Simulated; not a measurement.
**SiO2 (Stishovite, P4_2/mnm): from the cell to its phonons**

Task: relax SiO2 (Stishovite, P4_2/mnm), then find its harmonic phonons.

Method: DFT LDA, scalar-relativistic, plane waves, PAW; PAW set soft_1.

## 1. The structure

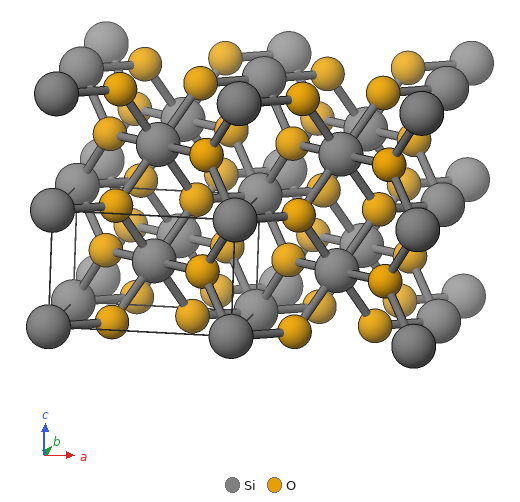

The starting structure, seen slightly off an axis (silicon grey, oxygen orange). 2×2×2 cells are drawn. Some periodic images of atoms are drawn too.

## 2. Relaxation

The cell and atoms are relaxed, since residual forces and stress would shift the frequencies.

input.yaml

```yaml
crystal:
  lattice:
    - [4.1773, 0.0, 0.0]
    - [0.0, 4.1773, 0.0]
    - [0.0, 0.0, 2.6652]
  atoms:
    - { symbol: Si, position: [0.0, 0.0, 0.0] }
    - { symbol: Si, position: [0.5, 0.5, 0.5] }
    - { symbol: O, position: [0.3059, 0.3059, 0.0] }
    - { symbol: O, position: [0.1941, 0.8059, 0.5] }
    - { symbol: O, position: [0.6941, 0.6941, 0.0] }
    - { symbol: O, position: [0.8059, 0.1941, 0.5] }
kpoints:
  mp_grid: { grid: [6, 6, 8] }
hamiltonian:
  xc: lda
  pseudopotentials: { kind: paw, paw: { folder: soft_1 }, xc_functional: pbe }
scf:
  occupations: { method: gaussian, width: 0.02 }
output:
  forces: true
  stress: true
  eigenvalues: true
relax:
  adjacent_minimum: "off"
  f_tol: 0.005
  max_steps: 80
  cell: { stress_tol: 0.05 }
```

Run with:

```sh
$ dft run input.yaml --threads 4 --pin off --max-ram 15360MiB --backend cpu --events-out ev --progress --plain --runs-dir out
```

Numbers of over 12 decimals in the logs are rounded to 6 here.

What it wrote:

```text
Engine: dft, aarch64-unknown-linux-gnu
Pseudopotentials: kind: paw
Pseudopotential: Si, paw, valence charge 4, recommended cutoff 420 eV (normal), soft_1/Si.paw
Pseudopotential: O, paw, valence charge 6, recommended cutoff 420 eV (normal), soft_1/O.paw
Functional definition: SPW92
  exchange = slater_x
  correlation = pw_c
Crystal: 6 atoms, lattice volume = 46.507 Å³
Basis set: ecut = 420 eV, 913 PW (Γ)
Bands: 22, of which v1, the nominal top of the filled ones, is band 16 counted from 1 (15 counted from 0)
Symmetry: 16 space group operations
Space group: P42/mnm (ITA 136), of the structure as read, at distance tolerance 3.6e-5 Å
k-points: 50 of 288
Non-local potential: Si, projectors of the file, l = 0: 2, l = 1: 2, l = 2: 1
Non-local potential: O, projectors of the file, l = 0: 2, l = 1: 2, l = 2: 1
PAW form: soft (Blöchl's): semilocal exchange-correlation on the pseudo side does not see the compensation charge
PAW frozen core: Si, regenerated for the run's functional, and the local potential with it (the file was generated under x = pbe(κ = 0.804, μ = 0.219515), c = pbe(β = 0.066725))
PAW frozen core: O, regenerated for the run's functional, and the local potential with it (the file was generated under x = pbe(κ = 0.804, μ = 0.219515), c = pbe(β = 0.066725))
PAW one-centre angular grid: Si, 110 points (default); XC on 64 Gauss nodes
PAW one-centre angular grid: O, 110 points (default); XC on 64 Gauss nodes
Initial density: superposition of atomic densities (chi_scale 0.1, normalization cell, long waves kept (reshape's long-wave potential 0.00 eV rms))
Initial wavefunctions: pseudopotential atomic-orbital guess
Functional: x = slater, c = lda
SCF iter   1: F=—  HF=-3447.501061 eV  |F-HF|=—  |Δ(HF+E_count)|=         —  Δρ=1.38e-1  dr2=7.05e0  ethr=3.10e-3  ⟨swp⟩=6.1  Hψ=5984  notcnv=0
preconditioner: auto → none  [insulator: Δε(μ)=6.739 eV  Ē_g=19.484 eV  σ=0.020 eV  W_gap=1.00  n_scr=10 (ndim 8)  ℏωp=30.8 eV  f_vac=0.000  D(μ)=0.00/eV (n_scr^D=0)  ε∞_Penn≈3.5]
SCF iter   2: F=—  HF=-3445.622216 eV  |F-HF|=—  |Δ(HF+E_count)|=    1.88e0  Δρ=6.35e-2  dr2=7.08e-1  ethr=3.10e-3  ⟨swp⟩=3.0  Hψ=2725  notcnv=0  defer=86
SCF iter   3: F=—  HF=-3445.442190 eV  |F-HF|=—  |Δ(HF+E_count)|=   1.80e-1  Δρ=2.20e-2  dr2=8.07e-2  ethr=2.21e-3  ⟨swp⟩=2.4  Hψ=2122  notcnv=0  defer=85
SCF iter   4: F=—  HF=-3445.444021 eV  |F-HF|=—  |Δ(HF+E_count)|=   1.83e-3  Δρ=1.71e-3  dr2=4.52e-4  ethr=2.52e-4  ⟨swp⟩=2.0  Hψ=1326  notcnv=0  defer=86
SCF iter   5: F=—  HF=-3445.444213 eV  |F-HF|=—  |Δ(HF+E_count)|=   1.92e-4  Δρ=2.17e-4  dr2=8.43e-6  ethr=1.41e-6  ⟨swp⟩=2.2  Hψ=1724  notcnv=0  defer=86
SCF iter   6: F=—  HF=-3445.444220 eV  |F-HF|=—  |Δ(HF+E_count)|=   6.90e-6  Δρ=3.77e-5  dr2=3.21e-7  ethr=2.64e-8  ⟨swp⟩=2.0  Hψ=1812  notcnv=0  defer=86
SCF iter   7: F=-3445.444220 eV  HF=-3445.444220 eV  |F-HF|=1.24e-8  |Δ(HF+E_count)|=   5.36e-8  Δρ=8.53e-6  dr2=1.75e-8  ethr=3.13e-10  ⟨swp⟩=10.6  Hψ=5605  notcnv=0
SCF 1 converged in 7 iterations: F = -3445.444220 eV  dr2 = 1.75e-8
  greatest PAW one-centre occupation: 0.853 electrons in one spin orbital (limit 2), on the O atom at site 4 (counted from 0), in its partial waves of l = 0
relax step   1: F+E_penalty+E_count = -3445.44421991 eV  Δ(F+E_penalty+E_count) = +0.000e0 eV  max|allowed force component| = 2.827e-2 eV/Å  Δτ_max = 0.0000 Å  P = -3.662 GPa  Ω = 46.507 Å³  (7 SCF iters, dr2 threshold 1.00e-7 eV, accepted)
Crystal: 6 atoms, lattice volume = 46.273 Å³
Initial density: handed on by an earlier stage of this run
Initial wavefunctions: those handed on with the density
iter 1 solved again at ethr=2.38e-6 eV; its pass at ethr=3.10e-3 eV (dr2=7.62e-4 eV) is discarded
SCF iter   1: F=—  HF=-3445.450075 eV  |F-HF|=—  |Δ(HF+E_count)|=         —  Δρ=1.40e-3  dr2=6.61e-4  ethr=2.38e-6  ⟨swp⟩=2.4  Hψ=5869  notcnv=0
preconditioner: auto → none  [insulator: Δε(μ)=5.713 eV  Ē_g=18.671 eV  σ=0.020 eV  W_gap=1.00  n_scr=10 (ndim 8)  ℏωp=30.9 eV  f_vac=0.000  D(μ)=0.00/eV (n_scr^D=0)  ε∞_Penn≈3.7]
SCF iter   2: F=—  HF=-3445.449867 eV  |F-HF|=—  |Δ(HF+E_count)|=   2.08e-4  Δρ=4.93e-4  dr2=6.12e-5  ethr=2.06e-6  ⟨swp⟩=2.0  Hψ=1833  notcnv=0
SCF iter   3: F=—  HF=-3445.449846 eV  |F-HF|=—  |Δ(HF+E_count)|=   2.12e-5  Δρ=1.55e-4  dr2=6.59e-6  ethr=1.91e-7  ⟨swp⟩=2.0  Hψ=1684  notcnv=0
SCF iter   4: F=-3445.449843 eV  HF=-3445.449844 eV  |F-HF|=8.43e-8  |Δ(HF+E_count)|=   2.40e-6  Δρ=3.24e-5  dr2=2.36e-7  ethr=1.87e-9  ⟨swp⟩=3.6  Hψ=4923  notcnv=0
SCF 2 converged in 4 iterations: F = -3445.449843 eV  dr2 = 2.36e-7
  greatest PAW one-centre occupation: 0.854 electrons in one spin orbital (limit 2), on the O atom at site 5 (counted from 0), in its partial waves of l = 0
relax step   2: F+E_penalty+E_count = -3445.44984343 eV  Δ(F+E_penalty+E_count) = -5.624e-3 eV  max|allowed force component| = 1.013e-2 eV/Å  Δτ_max = 0.0003 Å  P = -2.025 GPa  Ω = 46.273 Å³  energy of the carried Pulay correction = +1.224e-3 eV  (4 SCF iters, dr2 threshold 6.00e-7 eV, accepted)
Crystal: 6 atoms, lattice volume = 45.967 Å³
iter 1 solved again at ethr=4.12e-6 eV; its pass at ethr=3.10e-3 eV (dr2=1.32e-3 eV) is discarded
SCF iter   1: F=—  HF=-3445.453905 eV  |F-HF|=—  |Δ(HF+E_count)|=         —  Δρ=1.84e-3  dr2=1.14e-3  ethr=4.12e-6  ⟨swp⟩=2.4  Hψ=5903  notcnv=0
preconditioner: auto → none  [insulator: Δε(μ)=5.822 eV  Ē_g=18.763 eV  σ=0.020 eV  W_gap=1.00  n_scr=10 (ndim 8)  ℏωp=31.0 eV  f_vac=0.000  D(μ)=0.00/eV (n_scr^D=0)  ε∞_Penn≈3.7]
SCF iter   2: F=—  HF=-3445.453553 eV  |F-HF|=—  |Δ(HF+E_count)|=   3.52e-4  Δρ=6.57e-4  dr2=1.08e-4  ethr=3.55e-6  ⟨swp⟩=2.0  Hψ=2002  notcnv=0
SCF iter   3: F=—  HF=-3445.453517 eV  |F-HF|=—  |Δ(HF+E_count)|=   3.52e-5  Δρ=2.11e-4  dr2=1.27e-5  ethr=3.37e-7  ⟨swp⟩=2.0  Hψ=1682  notcnv=0
SCF iter   4: F=-3445.453513 eV  HF=-3445.453513 eV  |F-HF|=1.09e-7  |Δ(HF+E_count)|=   4.53e-6  Δρ=3.80e-5  dr2=3.42e-7  ethr=1.87e-9  ⟨swp⟩=3.6  Hψ=5086  notcnv=0
SCF 3 converged in 4 iterations: F = -3445.453513 eV  dr2 = 3.42e-7
relax step   3: F+E_penalty+E_count = -3445.45351273 eV  Δ(F+E_penalty+E_count) = -3.669e-3 eV  max|allowed force component| = 1.976e-2 eV/Å  Δτ_max = 0.0012 Å  P = +0.052 GPa  Ω = 45.967 Å³  energy of the carried Pulay correction = +2.827e-3 eV  (4 SCF iters, dr2 threshold 6.00e-7 eV, accepted)
[...]
relax step   4: F+E_penalty+E_count = -3445.45359695 eV  Δ(F+E_penalty+E_count) = -8.422e-5 eV  max|allowed force component| = 7.780e-3 eV/Å  Δτ_max = 0.0013 Å  P = -0.025 GPa  Ω = 45.960 Å³  energy of the carried Pulay correction = +2.862e-3 eV  (5 SCF iters, dr2 threshold 4.26e-8 eV, accepted)
[...]
relax step   5: F+E_penalty+E_count = -3445.45360658 eV  Δ(F+E_penalty+E_count) = -9.626e-6 eV  max|allowed force component| = 3.354e-5 eV/Å  Δτ_max = 0.0003 Å  P = -0.001 GPa  Ω = 45.960 Å³  energy of the carried Pulay correction = +2.864e-3 eV  (3 SCF iters, dr2 threshold 8.38e-9 eV, accepted)
[...]
relax step   6: F+E_penalty+E_count = -3445.45092361 eV  Δ(F+E_penalty+E_count) = +2.683e-3 eV  max|allowed force component| = 1.263e-5 eV/Å  Δτ_max = 0.0000 Å  P = -0.111 GPa  Ω = 45.960 Å³  stress off target by 1.43e-1 GPa  SCF on the basis re-selected at this cell (its energy is not comparable with the rows above)  (5 SCF iters)
[...]
relax step   7: F+E_penalty+E_count = -3445.45100864 eV  Δ(F+E_penalty+E_count) = -8.503e-5 eV  max|allowed force component| = 7.854e-5 eV/Å  Δτ_max = 0.0001 Å  P = -0.003 GPa  Ω = 45.945 Å³  energy of the carried Pulay correction = +7.948e-5 eV  (3 SCF iters, dr2 threshold 5.08e-8 eV, accepted)
iter 1 solved again at ethr=1.14e-7 eV; its pass at ethr=3.10e-3 eV (dr2=3.65e-5 eV) is discarded
SCF iter   1: F=—  HF=-3445.450965 eV  |F-HF|=—  |Δ(HF+E_count)|=         —  Δρ=9.80e-6  dr2=2.59e-8  ethr=1.14e-7  ⟨swp⟩=3.0  Hψ=9355  notcnv=0
SCF iter   2: F=—  HF=-3445.450966 eV  |F-HF|=—  |Δ(HF+E_count)|=   1.32e-6  Δρ=4.79e-6  dr2=5.25e-9  ethr=8.11e-11  ⟨swp⟩=2.3  Hψ=1859  notcnv=0
SCF iter   3: F=—  HF=-3445.450966 eV  |F-HF|=—  |Δ(HF+E_count)|=   2.02e-9  Δρ=5.78e-7  dr2=1.19e-10  ethr=1.64e-11  ⟨swp⟩=2.4  Hψ=1907  notcnv=0
SCF iter   4: F=-3445.450966 eV  HF=-3445.450966 eV  |F-HF|=1.27e-11  |Δ(HF+E_count)|=  3.32e-11  Δρ=2.72e-7  dr2=1.72e-11  ethr=1.00e-12  ⟨swp⟩=5.4  Hψ=4188  notcnv=0
SCF 8 converged in 4 iterations: F = -3445.450966 eV  dr2 = 1.72e-11
relax step   8: F+E_penalty+E_count = -3445.45096599 eV  Δ(F+E_penalty+E_count) = +4.265e-5 eV  max|allowed force component| = 7.412e-5 eV/Å  Δτ_max = 0.0000 Å  P = -0.003 GPa  Ω = 45.945 Å³  stress off target by 4.51e-3 GPa  SCF on the basis re-selected at this cell (its energy is not comparable with the rows above)  (4 SCF iters)
basis re-selected at this cell: Δ(F+E_penalty+E_count) = +4.265e-5 eV, ΔP = -0.000 GPa vs the last step (what re-selecting the basis moved, of the pressure what is left beyond the Pulay correction that the steps carried, after the strain that the cell walked since its last selection, with what the two solves' SCF thresholds leave and, on support functions, any second-order correction that the steps lacked; it is no m [...]
SCF converged after 4 iterations
Free energy (F): -3445.450966 eV
Harris-Foulkes:  -3445.450966 eV  (|F-HF|=1.27e-11)
Internal energy: -3445.450966 eV  (E = F + TS)
E sigma→0 (E₀):  -3445.450966 eV
Fermi energy:    13.379681 eV
--- Per-component energies (eV) ---
  E_band       = 61.425904
  E_kinetic    = 785.185102
  E_local      = -1194.695878  (includes V_loc(G=0)·N_el)
  E_nonlocal   = 260.778806
  E_hartree    = 433.020881
  E_xc         = -400.453635
  E_vxc        = -467.687289  (∫ρ·V_xc dr)
  E_paw        = -1581.936187  (= ΣΔE_a)
  E_vpaw       = -188.200003  (= ΣTr[D̂ρ^β])
  E_aug_tail   = 0.003252  (compensation charges beyond the density's cutoff)
  E_ewald      = -1747.909654
  E_core_change = 0.556347  (= ΣΔE_core)
  E_smearing   = -0.000000  (= −TS)
  E_closure    = 0.000000  (closes the sum)
  Σ components = -3445.450966   (vs F -3445.450966, Δ=0.00e0)
--- Forces (eV/Å), atoms counted from 1 ---
  atom   1  Si     0.00000000     0.00000000     0.00000000
  atom   2  Si    -0.00000000    -0.00000000    -0.00000000
  atom   3  O      0.00007412     0.00007412     0.00000000
  atom   4  O     -0.00007412     0.00007412    -0.00000000
  atom   5  O     -0.00007412    -0.00007412    -0.00000000
  atom   6  O      0.00007412    -0.00007412     0.00000000
  max |Σ_I F_I| component: 1.73e-18 eV/Å
--- Stress (GPa, compression-positive) ---
       -0.002432      -0.000000       0.000000
       -0.000000      -0.002432      -0.000000
        0.000000      -0.000000      -0.004513
  P = ⅓ Tr σ = -0.0031 GPa (-0.031 kbar)
--- Band table (eV; the first three rows and the last of 50) ---
  k-point 0: bands = [... 12 lower, 7.9148, 9.5627, 9.5627, 10.4718, 16.2876, 16.9495, 18.8657, 18.8657, ... 2 higher]
  k-point 1: bands = [... 12 lower, 7.2201, 9.4050, 9.4050, 10.2699, 16.9884, 18.0664, 19.7597, 19.7597, ... 2 higher]
  k-point 2: bands = [... 12 lower, 6.0503, 8.9100, 8.9100, 9.6298, 18.0512, 20.2207, 20.4667, 21.6495, ... 2 higher]
  k-point 49: bands = [... 12 lower, 8.6735, 8.6735, 8.8679, 8.8679, 17.6709, 17.6709, 21.3595, 21.3595, ... 2 higher]
--- Relaxed structure (6 steps of the walk, 6 accepted, 2 SCFs on fresh bases) ---
  F+E_penalty+E_count = -3445.45096599 eV   max|allowed force component| = 7.412e-5 eV/Å   (the final SCF, on the basis selected at the relaxed cell)
  cell:  # Å, volume = 45.9446 Å³
    - [4.154949, 0, 0]
    - [0, 4.154949, 0]
    - [0, 0, 2.661360]
  atoms:
    - { symbol: Si, position: [0, 0, 0] }
    - { symbol: Si, position: [0.5, 0.5, 0.5] }
    - { symbol: O, position: [0.305571, 0.305571, 0] }
    - { symbol: O, position: [0.194429, 0.805571, 0.5] }
    - { symbol: O, position: [0.694429, 0.694429, 0] }
    - { symbol: O, position: [0.805571, 0.194429, 0.5] }
```

It took 5.5 s on 4 threads of Arm Neoverse V2, shared host; peak memory 0.34 GiB; 20 s of CPU time.

Step by step:

| step | energy less that of the first step (eV) | largest force component (eV/Å) | pressure (GPa) | volume (Å³) |
| --- | --- | --- | --- | --- |
| 1 | 0.0000 | 0.0283 | -3.66 | 46.51 |
| 2 | -0.0056 | 0.0101 | -2.02 | 46.27 |
| 3 | -0.0093 | 0.0198 | 0.05 | 45.97 |
| 4 | -0.0094 | 0.0078 | -0.03 | 45.96 |
| 5 | -0.0094 | 0.0000 | 0.00 | 45.96 |
| 6* | -0.0067 | 0.0000 | -0.11 | 45.96 |
| 7 | -0.0068 | 0.0001 | 0.00 | 45.94 |
| 8* | -0.0067 | 0.0001 | 0.00 | 45.94 |

Relaxation steps marked * repeat the geometry before them on a plane-wave basis chosen anew for their cell, so energy and pressure can jump there.

Forces are held to the 16 operations that the run works with; a distortion that breaks them can't arise in this run.

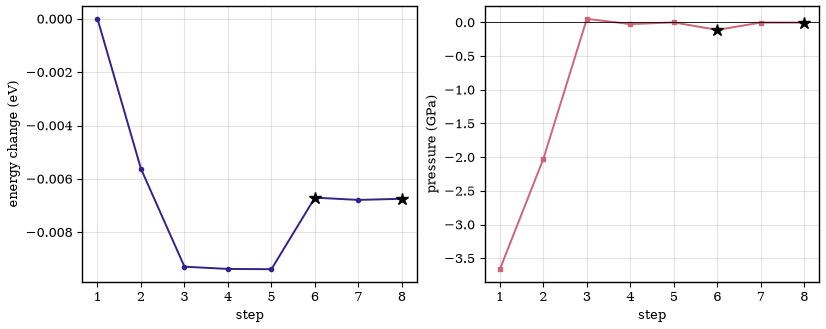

Energy and pressure along the relaxation. Stars mark steps on a basis chosen anew.

| conventional cell, symmetrised | before | after | change |
| --- | --- | --- | --- |
| a (Å) | 4.177 | 4.155 | -0.5 % |
| b (Å) | 4.177 | 4.155 | -0.5 % |
| c (Å) | 2.665 | 2.661 | -0.1 % |
| volume (Å³/atom) | 7.75 | 7.66 | -1.2 % |

A gap read on the k-mesh alone can miss the band edges.

This step gave:

- pressure: -0.003125 GPa
- gap on the k-mesh: 5.816 eV
- volume per atom: 7.657 Å³
- direct gap on mesh: 5.816 eV

In this step the volume went from 7.75 to 7.66 Å³/atom.

## 3. Tight relaxation

Phonons need a cell at rest on their own settings, so the relaxation is repeated with tight tolerances on forces and stress, using the mesh and the filling of the phonon run that follows.

input.yaml, the sections that differ from step 2:

```yaml
crystal:
  lattice:
    - [4.1549487316, 0.0, 0.0]
    - [0.0, 4.1549487316, 0.0]
    - [0.0, 0.0, 2.6613598964]
  atoms:
    - { symbol: Si, position: [0.0, 0.0, 0.0] }
    - { symbol: Si, position: [0.5, 0.5, 0.5] }
    - { symbol: O, position: [0.3055705743, 0.3055705743, 0.0] }
    - { symbol: O, position: [0.1944294257, 0.8055705743, 0.5] }
    - { symbol: O, position: [0.6944294257, 0.6944294257, 0.0] }
    - { symbol: O, position: [0.8055705743, 0.1944294257, 0.5] }
scf:
  occupations: { method: fixed }
relax:
  adjacent_minimum: "off"
  f_tol: 0.001
  max_steps: 60
  cell: { stress_tol: 0.01 }
# kpoints, hamiltonian, output: as in step 2
```

What it wrote:

```text
[...]
Crystal: 6 atoms, lattice volume = 45.945 Å³
Basis set: ecut = 420 eV, 913 PW (Γ)
Bands: 22, of which v1, the nominal top of the filled ones, is band 16 counted from 1 (15 counted from 0)
Symmetry: 16 space group operations
[...]
k-points: 50 of 288
[...]
cell:  # Å, volume = 45.9446 Å³
    - [4.1549487316, 0.0, 0.0]
    - [0.0, 4.1549487316, 0.0]
    - [0.0, 0.0, 2.6613598964]
  atoms:
    - { symbol: Si, position: [0.0, 0.0, 0.0] }
    - { symbol: Si, position: [0.5, 0.5, 0.5] }
    - { symbol: O, position: [0.3055705743, 0.3055705743, 0.0] }
    - { symbol: O, position: [0.1944294257, 0.805571, 0.5] }
    - { symbol: O, position: [0.6944294257, 0.6944294257, 0.0] }
    - { symbol: O, position: [0.805571, 0.1944294257, 0.5] }
[key lines of the parts left out:]
SCF converged after 5 iterations
Free energy (F): -3445.450966 eV
Fermi energy:    10.471775 eV
P = ⅓ Tr σ = -0.0032 GPa (-0.032 kbar)
```

Elapsed: 1.6 s, on 4 threads; peak memory 0.33 GiB.

Little changed from the start: no atom moved by 0.005 Å and no cell edge by 0.1 %.

This step gave:

```yaml
pressure: -0.003152 GPa
```

The largest force component left is 0.074 meV/Å and the pressure is -0.003 GPa, within the tolerances set. The cell now holds 7.66 Å³/atom.

(Part 1 of 3 ends here.)

[Logs are printed without paths, hosts, clocks, repeated set-up lines and the standing remarks that a program may print on its own settings, such as how far it seeks lower states.]

[Hosts, paths, dates, database ids (printed as entryN), source tags and the programs' standing remarks are cut or masked in the printed files.]
